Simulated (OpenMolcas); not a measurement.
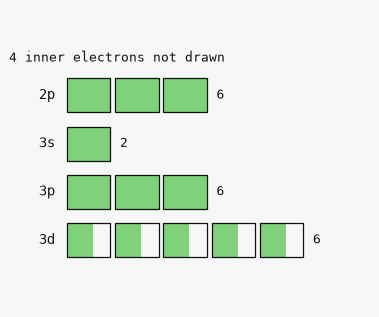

Fig. 1: The outer shells of the leading configuration of the lowest level: a box for each of the 2l + 1 orbitals, shaded by the share of the shell that is filled, with the electron count at the right.

Multiconfigurational calculation for Ni⁴⁺ (part 1 of 2)

Ni⁴⁺, among 5 point charges of −2.6 e at 1.63 Å, trigonal bipyramid (D3h), axial distortion 1.18, whose field is part of the energies. Computed at this level: state-averaged CASSCF, active space 6 electrons in the shell 3d, basis ANO-RCC-VDZP, DKH2 scalar Hamiltonian, spin-orbit coupling by RASSI with atomic mean-field integrals (OpenMolcas).

Input file:
```
&GATEWAY
Coord
1

Ni 0.0 0.0 0.0
Basis=ANO-RCC-VDZP
Group=NoSym
NoMove
AngMom=0.0 0.0 0.0
AMFI
XField
5 Angstrom 0
1.630000 0.000000 0.000000 -2.600000
-0.815000 1.411621 0.000000 -2.600000
-0.815000 -1.411621 0.000000 -2.600000
0.000000 0.000000 1.923400 -2.600000
0.000000 0.000000 -1.923400 -2.600000
&SEWARD
&RASSCF
FileOrb=start.orb
Symmetry=1
Spin=5
nActEl=6 0 0
Inactive=9
Ras2=5
CIRoot=5 5 1
SDav=5
CIMx=300
Iter=120 100
PrWF=0.3
OrbListing=Nothing
MaxOrb=0
>>> COPY $Project.JobIph JOB001
&RASSCF
FileOrb=start.orb
Symmetry=1
Spin=3
nActEl=6 0 0
Inactive=9
Ras2=5
CIRoot=45 45 1
SDav=45
CIMx=300
Iter=120 100
PrWF=0.3
OrbListing=Nothing
MaxOrb=0
>>> COPY $Project.JobIph JOB002
&RASSCF
FileOrb=start.orb
Symmetry=1
Spin=1
nActEl=6 0 0
Inactive=9
Ras2=5
CIRoot=50 50 1
SDav=50
CIMx=300
Iter=120 100
PrWF=0.3
OrbListing=Nothing
MaxOrb=0
>>> COPY $Project.JobIph JOB003
&RASSI
NrOfJobIphs=3 5 45 50
1 2 3 4 5
1 2 3 4 5 6 7 8 9 10 11 12 13 14 15 16 17 18 19 20 21 22 23 24 25 26 27
28 29 30 31 32 33 34 35 36 37 38 39 40 41 42 43 44 45
1 2 3 4 5 6 7 8 9 10 11 12 13 14 15 16 17 18 19 20 21 22 23 24 25 26 27
28 29 30 31 32 33 34 35 36 37 38 39 40 41 42 43 44 45 46 47 48 49 50
IphNames
JOB001
JOB002
JOB003
EJob
SpinOrbit
DIPRint=1.0
SOCoupling=1000.0
Subsets=2
Property=9
'ANGMOM' 1 'ANGMOM' 2 'ANGMOM' 3 'MLTPL  1' 1 'MLTPL  1' 2 'MLTPL  1' 3
'AMFI' 1 'AMFI' 2 'AMFI' 3
SOProperty=3
'ANGMOM' 1 'ANGMOM' 2 'ANGMOM' 3
```

The file start.orb holds starting orbitals from an earlier step. A driver script formed the levels outside the program, from RASSI's spin-orbit matrix and the active-space energies, averaged over the components of each term or state.

Hardware: 1 thread of Intel Xeon @ 2.50GHz (Skylake/Cascade Lake), 64 GiB of memory available, shared host.

Launched with:
```bash
OMP_NUM_THREADS=1 MOLCAS_MEM=1689 MOLCAS_PROJECT=a pymolcas a.inp > a.log  # once for each step of the input, in one work folder
```

The program's output (extracts):
```
--- SEWARD ---
Basis set label: NI.ANO-RCC...5S4P2D1F.

      Electronic valence basis set:
      ------------------
      Associated Effective Charge  28.000000 au
      Associated Actual Charge     28.000000 au
      Nuclear Model: Point charge

      Shell  nPrim  nBasis  Cartesian Spherical Contaminant
         s      21       5        X
         p      15       4        X
         d      10       2                 X
         f       6       1                 X
                  Relativistic Douglas-Kroll-Hess integrals:
                    - DKH order of Hamiltonian: 2
                    - DKH order of Properties : 0
                  Atomic mean-field integrals
--- RASSCF ---
Wave function specifications:
      -----------------------------

      Number of closed shell electrons          18
      Number of electrons in active shells       6
      Max number of holes in RAS1 space          0
      Max nr of electrons in RAS3 space          0
      Number of inactive orbitals                9
      Number of active orbitals                  5
      Number of secondary orbitals              20
      Spin quantum number                      2.0
      State symmetry                             1
Orbital specifications:
      -----------------------

      Symmetry species                           1
                                                 a
      Frozen orbitals                            0
      Inactive orbitals                          9
      Active orbitals                            5
      RAS1 orbitals                              0
      RAS2 orbitals                              5
      RAS3 orbitals                              0
      Secondary orbitals                        20
      Deleted orbitals                           0
      Number of basis functions                 34
      Number of CSFs                             5
      Number of root(s) required                 5
      Iter CI   SX   CI       RASSCF       Energy    max ROT     max BLB   max BLB  Level Ln srch  Step   QN
          iter iter root      energy       change     param      element    value   shift minimum  type update
 Nr of preliminary CI iterations:   1
      Total energies have been shifted. Add                -1000.00 au
        1   1    8    0  -529.98830904    0.00E+00  -2.11E-01*  12  25 1  8.80E-01*  0.00   0.00    SX    NO
        2   1    9    0  -530.81387353   -8.26E-01* -3.79E-02    9  22 1  4.10E-01*  0.32   0.00    SX    NO
        3   1    8    0  -530.85612309   -4.22E-02*  2.57E-02    8  21 1 -7.60E-02*  0.14   0.00    SX    NO
        4   1    8    0  -530.86151758   -5.39E-03*  1.18E-02    9  22 1  5.79E-02*  0.23   0.00    SX    NO
        5   1    8    0  -530.86295839   -1.44E-03*  4.00E-03    8  21 1 -2.62E-02*  0.18   0.67    QN   YES
        6   1    6    0  -530.86342048   -4.62E-04*  1.10E-04   12  25 1  2.49E-04*  0.20   1.01    QN   YES
        7   1    5    0  -530.86342060   -1.16E-07*  3.05E-05    9  22 1  4.02E-05   0.20   1.12    QN   YES
        8   1    4    0  -530.86342060   -4.54E-09  -8.92E-06    5  22 1 -6.30E-06   0.20   0.99    QN   YES
      Convergence after  8 iterations
        9   1    4    0  -530.86342060   -1.30E-10  -8.92E-06    9  22 1 -1.30E-06   0.20   0.99    QN   YES
      Natural orbitals and occupation numbers for root  1
      sym 1:   1.000000   1.000000   1.000000   2.000000   1.000000
      Natural orbitals and occupation numbers for root  2
      sym 1:   1.000000   2.000000   1.000000   1.000000   1.000000
      Natural orbitals and occupation numbers for root  3
      sym 1:   1.000000   1.000000   2.000000   1.000000   1.000000
::    RASSCF root number  1 Total energy:  -1530.87406951
::    RASSCF root number  2 Total energy:  -1530.87406951
::    RASSCF root number  3 Total energy:  -1530.85648800
::    RASSCF root number  4 Total energy:  -1530.85623800
::    RASSCF root number  5 Total energy:  -1530.85623799
--- RASSCF ---
Wave function specifications:
      -----------------------------

      Number of closed shell electrons          18
      Number of electrons in active shells       6
      Max number of holes in RAS1 space          0
      Max nr of electrons in RAS3 space          0
      Number of inactive orbitals                9
      Number of active orbitals                  5
      Number of secondary orbitals              20
      Spin quantum number                      1.0
      State symmetry                             1
Orbital specifications:
      -----------------------

      Symmetry species                           1
                                                 a
      Frozen orbitals                            0
      Inactive orbitals                          9
      Active orbitals                            5
      RAS1 orbitals                              0
      RAS2 orbitals                              5
      RAS3 orbitals                              0
      Secondary orbitals                        20
      Deleted orbitals                           0
      Number of basis functions                 34
      Number of CSFs                            45
      Number of root(s) required                45
      Iter CI   SX   CI       RASSCF       Energy    max ROT     max BLB   max BLB  Level Ln srch  Step   QN
          iter iter root      energy       change     param      element    value   shift minimum  type update
 Nr of preliminary CI iterations:   1
      Total energies have been shifted. Add                -1000.00 au
        1   1    7    0  -530.66075798    0.00E+00  -8.61E-03   10  23 1 -2.39E-02*  0.20   0.00    SX    NO
        2   1    8    0  -530.66147774   -7.20E-04* -2.61E-03    9  21 1 -1.83E-02*  0.17   0.00    SX    NO
        3   1    7    0  -530.66157918   -1.01E-04*  1.67E-03    8  20 1  6.45E-03*  0.18   0.00    SX    NO
        4   1    7    0  -530.66160429   -2.51E-05* -8.10E-04    9  21 1 -3.85E-03*  0.18   0.00    SX    NO
        5   1    7    0  -530.66161090   -6.61E-06* -2.83E-04    9  21 1  1.91E-03*  0.18   0.66    QN   YES
        6   1    4    0  -530.66161334   -2.44E-06*  1.80E-06    8  20 1 -6.07E-06   0.18   1.00    QN   YES
        7   1    3    0  -530.66161334   -8.71E-11   2.57E-07    8  20 1 -1.78E-06   0.18   1.15    QN   YES
      Convergence after  7 iterations
        8   1    3    0  -530.66161334    2.50E-12   2.57E-07    8  27 1  4.41E-08   0.18   1.15    QN   YES
      Natural orbitals and occupation numbers for root  1
      sym 1:   1.065037   1.065037   1.831198   0.207530   1.831198
      Natural orbitals and occupation numbers for root  2
      sym 1:   0.997887   1.002121   1.499998   0.999992   1.500002
      Natural orbitals and occupation numbers for root  3
      sym 1:   0.997888   1.002121   1.500002   0.999992   1.499998
::    RASSCF root number  1 Total energy:  -1530.74595482
::    RASSCF root number  2 Total energy:  -1530.74138331
::    RASSCF root number  3 Total energy:  -1530.74138331
::    RASSCF root number  4 Total energy:  -1530.73829336
::    RASSCF root number  5 Total energy:  -1530.73829336
::    RASSCF root number  6 Total energy:  -1530.73343724
::    RASSCF root number  7 Total energy:  -1530.73343724
::    RASSCF root number  8 Total energy:  -1530.73199630
::    RASSCF root number  9 Total energy:  -1530.73194085
::    RASSCF root number 10 Total energy:  -1530.72522123
::    RASSCF root number 11 Total energy:  -1530.72522123
::    RASSCF root number 12 Total energy:  -1530.72402713
::    RASSCF root number 13 Total energy:  -1530.72402712
::    RASSCF root number 14 Total energy:  -1530.71609249
::    RASSCF root number 15 Total energy:  -1530.71120663
::    RASSCF root number 16 Total energy:  -1530.71120662
::    RASSCF root number 17 Total energy:  -1530.71108788
::    RASSCF root number 18 Total energy:  -1530.71104522
::    RASSCF root number 19 Total energy:  -1530.70967074
::    RASSCF root number 20 Total energy:  -1530.70967074
::    RASSCF root number 21 Total energy:  -1530.70805842
::    RASSCF root number 22 Total energy:  -1530.69941184
::    RASSCF root number 23 Total energy:  -1530.69938748
::    RASSCF root number 24 Total energy:  -1530.69922227
::    RASSCF root number 25 Total energy:  -1530.69922226
::    RASSCF root number 26 Total energy:  -1530.69118856
::    RASSCF root number 27 Total energy:  -1530.69118856
::    RASSCF root number 28 Total energy:  -1530.69110614
::    RASSCF root number 29 Total energy:  -1530.68726581
::    RASSCF root number 30 Total energy:  -1530.68726581
--- RASSCF ---
Wave function specifications:
      -----------------------------

      Number of closed shell electrons          18
      Number of electrons in active shells       6
      Max number of holes in RAS1 space          0
      Max nr of electrons in RAS3 space          0
      Number of inactive orbitals                9
      Number of active orbitals                  5
      Number of secondary orbitals              20
      Spin quantum number                      0.0
      State symmetry                             1
Orbital specifications:
      -----------------------

      Symmetry species                           1
                                                 a
      Frozen orbitals                            0
      Inactive orbitals                          9
      Active orbitals                            5
      RAS1 orbitals                              0
      RAS2 orbitals                              5
      RAS3 orbitals                              0
      Secondary orbitals                        20
      Deleted orbitals                           0
      Number of basis functions                 34
      Number of CSFs                            50
      Number of root(s) required                50
      Iter CI   SX   CI       RASSCF       Energy    max ROT     max BLB   max BLB  Level Ln srch  Step   QN
          iter iter root      energy       change     param      element    value   shift minimum  type update
 Nr of preliminary CI iterations:   1
      Total energies have been shifted. Add                -1000.00 au
        1   1    7    0  -530.56113753    0.00E+00   4.27E-03   11  27 1  1.18E-02*  0.18   0.00    SX    NO
        2   1    8    0  -530.56131620   -1.79E-04*  1.33E-03    9  21 1 -9.27E-03*  0.17   0.00    SX    NO
        3   1    7    0  -530.56134241   -2.62E-05*  8.54E-04    8  20 1  3.35E-03*  0.17   0.00    SX    NO
        4   1    7    0  -530.56134906   -6.65E-06*  4.21E-04    8  20 1 -2.01E-03*  0.17   0.00    SX    NO
        5   1    6    0  -530.56135086   -1.80E-06*  1.48E-04    8  20 1  1.01E-03*  0.17   0.66    QN   YES
        6   1    3    0  -530.56135155   -6.87E-07* -7.42E-07    8  20 1 -3.66E-06   0.17   1.00    QN   YES
        7   1    2    0  -530.56135155   -1.46E-11  -1.57E-07    9  21 1 -8.34E-07   0.17   2.50    QN   YES
      Convergence after  7 iterations
        8   1    2    0  -530.56135155   -2.50E-12  -1.57E-07   11  27 1  5.09E-08   0.17   2.50    QN   YES
      Natural orbitals and occupation numbers for root  1
      sym 1:   1.000296   1.000297   1.913461   0.171822   1.914125
      Natural orbitals and occupation numbers for root  2
      sym 1:   1.000299   1.000293   1.914125   0.171822   1.913461
      Natural orbitals and occupation numbers for root  3
      sym 1:   1.001959   0.998043   1.499998   1.000001   1.499999
::    RASSCF root number  1 Total energy:  -1530.68492565
::    RASSCF root number  2 Total energy:  -1530.68492565
::    RASSCF root number  3 Total energy:  -1530.67578512
::    RASSCF root number  4 Total energy:  -1530.67578512
::    RASSCF root number  5 Total energy:  -1530.67400508
::    RASSCF root number  6 Total energy:  -1530.67392348
::    RASSCF root number  7 Total energy:  -1530.67349392
::    RASSCF root number  8 Total energy:  -1530.66519279
::    RASSCF root number  9 Total energy:  -1530.66519279
::    RASSCF root number 10 Total energy:  -1530.66388046
::    RASSCF root number 11 Total energy:  -1530.66388046
::    RASSCF root number 12 Total energy:  -1530.66035547
::    RASSCF root number 13 Total energy:  -1530.66035524
::    RASSCF root number 14 Total energy:  -1530.65492581
::    RASSCF root number 15 Total energy:  -1530.65492581
::    RASSCF root number 16 Total energy:  -1530.65237993
::    RASSCF root number 17 Total energy:  -1530.65228921
::    RASSCF root number 18 Total energy:  -1530.65228921
::    RASSCF root number 19 Total energy:  -1530.65015790
::    RASSCF root number 20 Total energy:  -1530.65015789
::    RASSCF root number 21 Total energy:  -1530.64210317
::    RASSCF root number 22 Total energy:  -1530.64197701
::    RASSCF root number 23 Total energy:  -1530.61865860
::    RASSCF root number 24 Total energy:  -1530.60894658
::    RASSCF root number 25 Total energy:  -1530.60894658
::    RASSCF root number 26 Total energy:  -1530.60669020
::    RASSCF root number 27 Total energy:  -1530.60669019
::    RASSCF root number 28 Total energy:  -1530.58847388
::    RASSCF root number 29 Total energy:  -1530.56734483
::    RASSCF root number 30 Total energy:  -1530.56726802
```

(Continued in part 2.) Outcome of the run: converged.

The OpenMolcas run behind this took 45 s of wall time on one thread of Intel Xeon Platinum 8259CL (Skylake/Cascade Lake). The machine was shared, so the time is rough.
